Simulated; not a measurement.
# Fermi surface of Cd3Pd (Pm-3m)

Input file:

```yaml
crystal:
  lattice:
    - [4.20847902, 0.0, 0.0]
    - [0.0, 4.20847902, 0.0]
    - [0.0, 0.0, 4.20847902]
  atoms:
    - { symbol: Cd, position: [0.0, 0.5, 0.5] }
    - { symbol: Cd, position: [0.5, 0.0, 0.5] }
    - { symbol: Cd, position: [0.5, 0.5, 0.0] }
    - { symbol: Pd, position: [0.0, 0.0, 0.0] }
basis:
  ecutwfc: 420
kpoints:
  mp_grid: { grid: [10, 10, 10] }
hamiltonian:
  xc: pbesol
scf:
  occupations: { method: gaussian, width: 0.05 }
output:
  forces: true
  eigenvalues: true
  eigenstates:
    nscf_kmesh: { grid: [28, 28, 28] }
    top_band: c6
    de_dk: true
    localisation: true
  stress: true
checkpoint:
  write: ck
  compress: false
  write_wavefunctions: false
  write_every: 100000
```

Command:

```sh
dft run input.yaml --threads 1 --pin off --max-ram 3072MiB --backend cpu --events-out ev --progress --plain --runs-dir out
```

The calculation used an electronic-structure code, DFT PBEsol, scalar-relativistic, plane waves, PAW; levels and slopes on a dense k mesh at the converged density. No spin polarisation. k mesh for the levels: 28×28×28. Unrelaxed database geometry (residual pressure −3 GPa). The cell comes from a database of computed structures, not from a measurement.

## 1. The sheets

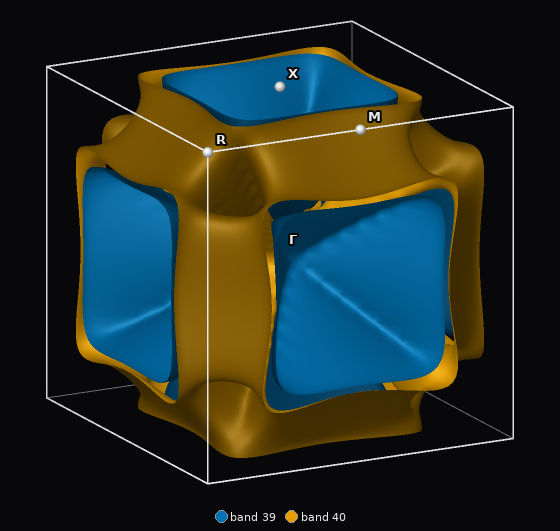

Computed Fermi surface of this crystal. Each colour is one band. The brighter face of a sheet looks towards empty states.

Q: Describe the Fermi surface sheet by sheet.

A: Two bands cross the Fermi level; this is a three-dimensional metal.

Band 39: three hole pockets centred at X (each 10 % of the zone).
Band 40: a multiply connected open sheet, with filled and empty regions both running through the repeated zones in all directions (the band is filled at Γ, R and M and empty at X).
A pocket cut by a face of the zone is counted once with the part on the opposite face.

Q: How large are the density of states and the plasma frequency?

A: The density of states at the Fermi level is 1.3 states/eV per primitive cell. The intraband plasma frequency is 7.7 eV in all directions.

## 2. Speeds

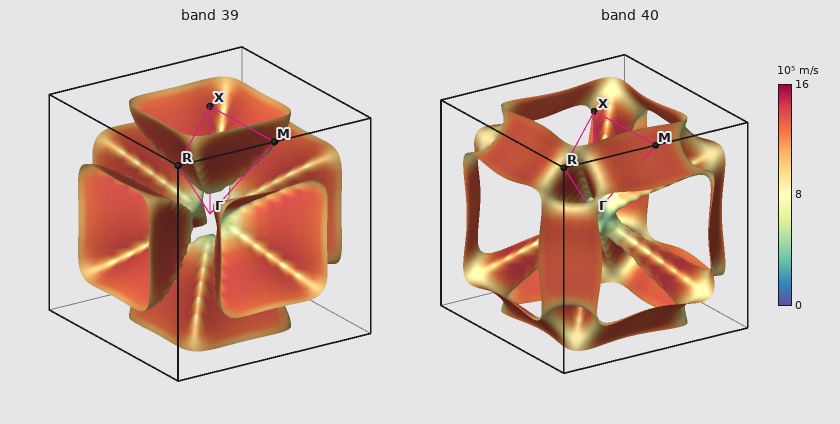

Fermi surface of this crystal, coloured by the Fermi speed.

Q: How fast are the electrons on each sheet?

A: Band 39: 8.5 to 14 × 10⁵ m/s over most of the sheet, 12 × 10⁵ m/s on average over states. Band 40: 6.7 to 14 × 10⁵ m/s over most of the sheet, 11 × 10⁵ m/s on average over states.

## 3. Cuts and bands

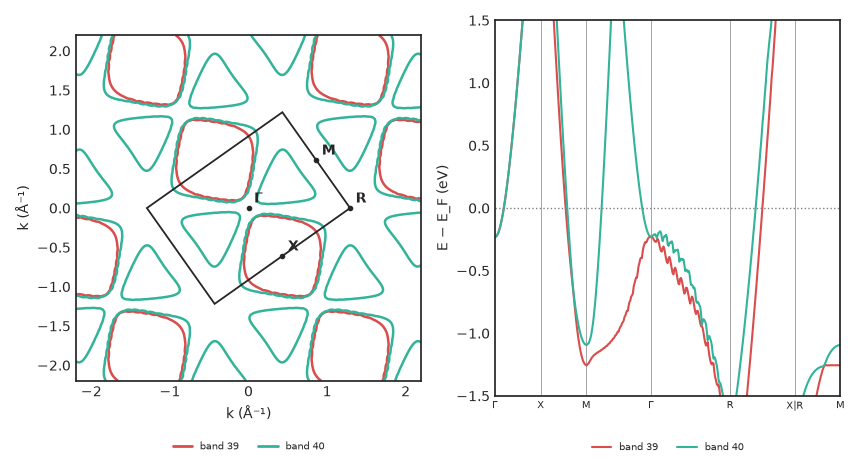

This crystal: cut through the Fermi surface in the plane through Γ, R and M, and the bands that cross the Fermi level.

Q: For each band, read its level at the labelled points (eV from the Fermi level).

A:
```json
{"band": "band 39", "Γ": "−0.23", "R": "below", "M": "−1.26", "X": "above"}
{"band": "band 40", "Γ": "−0.23", "R": "below", "M": "−1.09", "X": "above"}
```

Negative values are filled states; "above" and "below" lie outside the plotted window.

Spin-orbit coupling is left out; with Cd and Pd it can split, shift or remove sheets. Necks and pockets thinner than about two mesh steps aren't resolved, so separate pockets may in truth be joined.

Time for the whole run: 83 s on 1 thread of Arm Neoverse V2, on a shared host, peak memory 1.1 GiB.
